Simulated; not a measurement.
# Trisilane (Si3H8): trial inputs and their diagnosis

Aim: try 3 inputs for trisilane (Si3H8) as typed, read how each ends, and find what has to change.

The runs use an electronic-structure code, Gaussian basis; the settings change from run to run.

### Step 1. The geometry

The geometry comes from an earlier relaxation with PBE0-D4 in a triple-zeta def2 set; it is a stationary point, not always the lowest conformer.

SMILES `[SiH3][SiH2][SiH3]`, 11 atoms, charge 0, spin multiplicity 1.

Atoms are counted from 1 here; the program's logs count them from 0.

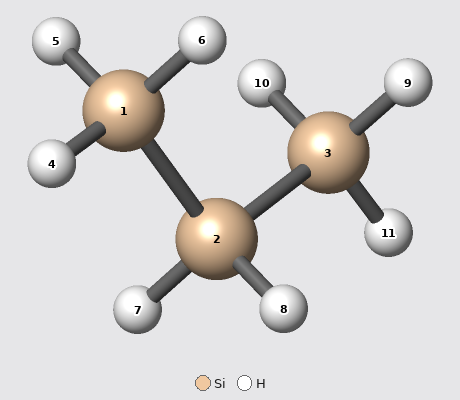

The geometry (silicon light orange, hydrogen white); atoms are numbered from 1 in the order of the file.

As a file:

```xyz
11

Si   -1.28694    1.35922   -0.52338
Si   -0.45663   -0.81484   -0.29501
Si    1.63761   -0.77658    0.74461
H    -2.62055    1.36111   -1.18270
H    -0.34827    2.17300   -1.34210
H    -1.41595    1.99211    0.81695
H    -0.33647   -1.44794   -1.63869
H    -1.40367   -1.62911    0.51790
H     1.51992   -0.15393    2.09076
H     2.58815    0.02975   -0.06778
H     2.18808   -2.14990    0.90016
```

### Step 2. Try 1

The input, in.yaml:

```yaml
crystal:
  periodic: [false, false, false]
  atoms:
    - {symbol: Si, position_ang: [-1.286941, 1.359221, -0.523375]}
    - {symbol: Si, position_ang: [-0.456627, -0.814837, -0.295006]}
    - {symbol: Si, position_ang: [1.637614, -0.776575, 0.744607]}
    - {symbol: H, position_ang: [-2.620547, 1.361108, -1.182704]}
    - {symbol: H, position_ang: [-0.348267, 2.172999, -1.342101]}
    - {symbol: H, position_ang: [-1.415952, 1.992114, 0.816946]}
    - {symbol: H, position_ang: [-0.336468, -1.447939, -1.638692]}
    - {symbol: H, position_ang: [-1.403671, -1.629110, 0.517897]}
    - {symbol: H, position_ang: [1.519922, -0.153932, 2.090756]}
    - {symbol: H, position_ang: [2.588153, 0.029746, -0.067785]}
    - {symbol: H, position_ang: [2.188083, -2.149896, 0.900158]}
basis:
  gaussian: {orbitals: def2-TZVPPP}
total_charge: -1
magnetization: {spin_polarized: true, initial_magnetization: 1}
hamiltonian: {xc: {name: PBE-QIDH}}
accuracy: high
output: {forces: true}
```

Run with:

```
$ dft run in.yaml --threads 4 --pin off --events-out ev --progress --plain --max-ram 10444MiB
```

The log of the run:

```text
Error: <dir> can't be read: No such file or directory (os error 2)
```

It took 0.05 s on 4 threads of Intel Xeon 6975P-C, shared host.

Diagnosis: The program refused the input before any cycle. It says: «<dir> can't be read: No such file or directory (os error 2)» The program finds no basis under the name given. What to do: choose a basis that the program's library holds for every element. The input also asks for charge -1 and multiplicity 2, not those of the species named; set them back first.

### Step 3. Try 2

The input, in.yaml:

```yaml
crystal:
  periodic: [false, false, false]
  atoms:
    - {symbol: Si, position_ang: [-1.253592, 1.285437, -0.219770]}
    - {symbol: Si, position_ang: [-0.567147, -0.769848, -0.344822]}
    - {symbol: Si, position_ang: [1.705906, -0.598651, 0.741617]}
    - {symbol: H, position_ang: [-2.561467, 1.361338, -1.005557]}
    - {symbol: H, position_ang: [-0.229883, 2.101908, -1.279057]}
    - {symbol: H, position_ang: [-1.576185, 2.013677, 0.930532]}
    - {symbol: H, position_ang: [-0.218770, -1.382697, -1.647373]}
    - {symbol: H, position_ang: [-1.537437, -1.598128, 0.470393]}
    - {symbol: H, position_ang: [1.579275, -0.233109, 2.210313]}
    - {symbol: H, position_ang: [2.537722, -0.033970, -0.076752]}
    - {symbol: H, position_ang: [2.036233, -2.102700, 0.820662]}
basis:
  gaussian: {orbitals: def2-mTZVPP}
magnetization: {spin_polarized: true, initial_magnetization: 2}
hamiltonian: {xc: {name: PBE0-DH}}
relax: {f_tol: 0.0001, max_steps: 1}
```

The command is unchanged.

The log of the run:

```text
Functional definition: PBE0-DH
  name "PBE0-DH"
  cite "Brémond & Adamo, J. Chem. Phys. 135, 024106 (2011) doi:10.1063/1.3604569"
  cite "Perdew, Burke & Ernzerhof, Phys. Rev. Lett. 77, 3865 (1996) doi:10.1103/PhysRevLett.77.3865"
  parameter a = 1/2
  parameter c = 1/8
  exchange = (1 - a)*pbe_x + a*exact_x
  correlation = (1 - c)*pbe_c + c*(mp2_os + mp2_ss)
1259 factors; integrals over basis functions are off by at most 3.4e-4 eV
mean field evaluation 1: about -23742.1966 eV, gradient 8.4e0 eV
mean field evaluation 2: about -23742.1993 eV, gradient 8.4e0 eV
mean field evaluation 4: about -23742.9744 eV, gradient 1.3e0 eV
mean field evaluation 8: about -23743.0261 eV, gradient 2.6e-1 eV
mean field evaluation 16: about -23743.0631 eV, gradient 7.8e-2 eV
mean field evaluation 32: about -23743.0665 eV, gradient 1.4e-4 eV
mean field evaluation 64: about -23742.1806 eV, gradient 5.0e0 eV
mean field -23743.06649270 eV, -872.5415999782 hartree, gradient 7.0e-6 eV, S^2 2.011272; 6 other end points of the search recorded, 0 dependent functions left out
15 core orbitals not correlated: weight in the atoms' cores, before any rotation towards them, 1.000 or more for the frozen orbitals, at most 0.000 for the correlated occupied ones
reference -23743.06652192 eV, -872.5416010520 hartree; 11, 9 occupied and 95, 97 virtual orbitals, 1259 factors
second order -11.40485032 eV of doubles, -0.00000000 eV of singles
the calculation of the forces begins
relax step   1: F+E_penalty+E_count = -23744.49209899 eV  Δ(F+E_penalty+E_count) = +0.000e0 eV  max|allowed force component| = 4.424e0 eV/Å  Δτ_max = 0.0000 Å  (138 SCF iters, accepted)
Error: geometry relaxation did not converge after 1 steps: max|allowed force component| = 4.42e0 eV/Å (threshold 1.0e-4). Raise `relax.max_steps` over both its present limit and 1, loosen `relax.f_tol`, or start from a geometry closer to equilibrium. Where this run's directory can be resumed (`checkpoint.write`), a resume goes on for up to `relax.max_steps` more
```

It took 7.5 s on 4 threads of Intel Xeon 6975P-C, shared host; peak memory 0.81 GiB.

What is wrong: The run did not converge. The relaxation is allowed too few steps for its threshold. The start was also shaken off the relaxed geometry, so there is far to go. It also asks for charge 0 and multiplicity 3, another species or state than the molecule above. Fix: raise relax.max_steps, and set charge and spin to those of the species named.

### Step 4. Try 3

The input, in.yaml:

```yaml
crystal:
  periodic: [false, false, false]
  atoms:
    - {symbol: Si, position_ang: [-1.286941, 1.359221, -0.523375]}
    - {symbol: Si, position_ang: [-0.456627, -0.814837, -0.295006]}
    - {symbol: Si, position_ang: [1.637614, -0.776575, 0.744607]}
    - {symbol: H, position_ang: [-2.620547, 1.361108, -1.182704]}
    - {symbol: H, position_ang: [-0.348267, 2.172999, -1.342101]}
    - {symbol: H, position_ang: [-1.415952, 1.992114, 0.816946]}
    - {symbol: H, position_ang: [-0.336468, -1.447939, -1.638692]}
    - {symbol: H, position_ang: [-1.403671, -1.629110, 0.517897]}
    - {symbol: H, position_ang: [1.519922, -0.153932, 2.090756]}
    - {symbol: H, position_ang: [2.588153, 0.029746, -0.067785]}
    - {symbol: H, position_ang: [2.188083, -2.149896, 0.900158]}
basis:
  gaussian: {orbitals: "6-31++G**", fitting: {mean_field: def2-universal-jkfit}, final_grid: {core_spheres: 20, valence_spheres: 16, degree: 47}}
total_charge: -2
hamiltonian: {xc: {name: revPBE0}, dispersion: d3bjatm}
output: {forces: true}
```

The command is unchanged.

The log of the run:

```text
Functional definition: revPBE0
  name "revPBE0"
  cite "Zhang & Yang, Phys. Rev. Lett. 80, 890 (1998) doi:10.1103/PhysRevLett.80.890"
  cite "Adamo & Barone, J. Chem. Phys. 110, 6158 (1999) doi:10.1063/1.478522"
  cite "Perdew, Burke & Ernzerhof, Phys. Rev. Lett. 77, 3865 (1996) doi:10.1103/PhysRevLett.77.3865"
  parameter a = 0.25
  parameter kappa = 1.245
  parameter beta = 0.06672455060314922
  exchange = (1 - a)*pbe_x(kappa = kappa, mu = beta*pi^2/3) + a*exact_x
  correlation = pbe_c(beta = beta)
528 factors; integrals over basis functions are off by at most 3.4e-1 eV
mean field evaluation 1: about -23751.5163 eV, gradient 2.1e1 eV
mean field evaluation 2: about -23750.6261 eV, gradient 2.5e1 eV
mean field evaluation 4: about -23753.4417 eV, gradient 1.1e0 eV
mean field evaluation 8: about -23753.4667 eV, gradient 1.1e-1 eV
mean field evaluation 16: about -23753.4676 eV, gradient 4.5e-4 eV
mean field evaluation 32: about -23753.4539 eV, gradient 1.0e0 eV
mean field -23753.46762932 eV, -872.9238346988 hartree, gradient 4.2e-5 eV, S^2 0.000000; 4 other end points of the search recorded, 0 dependent functions left out
the calculation of the forces begins
reference -23753.46765967 eV, -872.9238358143 hartree; 26, 26 occupied and 91, 91 virtual orbitals, 528 factors
Total energy: -23753.98167908 eV, -872.9427256792 hartree
Atom 0 at    -1.286941     1.359221    -0.523375 Å, force     0.188694    -0.128409     0.082833 eV/Å
Atom 1 at    -0.456627    -0.814837    -0.295006 Å, force     0.214593     0.375572     0.137681 eV/Å
Atom 2 at     1.637614    -0.776575     0.744607 Å, force    -0.181144     0.141771    -0.077780 eV/Å
Atom 3 at    -2.620547     1.361108    -1.182704 Å, force    -0.441906    -0.044803    -0.222373 eV/Å
Atom 4 at    -0.348267     2.172999    -1.342101 Å, force     0.058939     0.128402    -0.066081 eV/Å
Atom 5 at    -1.415952     1.992114     0.816946 Å, force    -0.024518     0.114035     0.103168 eV/Å
Atom 6 at    -0.336468    -1.447939    -1.638692 Å, force    -0.007447    -0.113129    -0.173342 eV/Å
Atom 7 at    -1.403671    -1.629110     0.517897 Å, force    -0.134091    -0.134646     0.082439 eV/Å
Atom 8 at     1.519922    -0.153932     2.090756 Å, force     0.048743     0.060439     0.135360 eV/Å
Atom 9 at     2.588153     0.029746    -0.067785 Å, force     0.132381     0.074561    -0.033831 eV/Å
Atom 10 at     2.188083    -2.149896     0.900158 Å, force     0.145755    -0.473792     0.031925 eV/Å
Dipole moment:    -0.263090    -0.460636    -0.169075 e Å
```

Wall time 4 s (4 threads of Intel Xeon 6975P-C, shared host).

Diagnosis: The run converged, but a converged run isn't a right one. The charge is far from anything that the molecule holds. It asks for charge -2; the species has 0. Its energy belongs to another ion. Cure: type the charge that the molecule really has.

### Step 5. Summary

| try | level | ended | cause | time |
| --- | --- | --- | --- | --- |
| 1 | PBE-QIDH/def2-TZVPPP | refused | the program finds no basis under the name given | 0.05 s |
| 2 | PBE0-DH/def2-mTZVPP | not converged | the relaxation is allowed too few steps for its threshold | 7.5 s |
| 3 | revPBE0/6-31++G** | converged | the charge is far from anything that the molecule holds | 4 s |

1 refused, 1 not converged, 1 converged. A refusal costs next to no computing time. The dangerous case is the input that converges on a wrong geometry, charge, spin, basis or grid: often only a look at the input shows it.
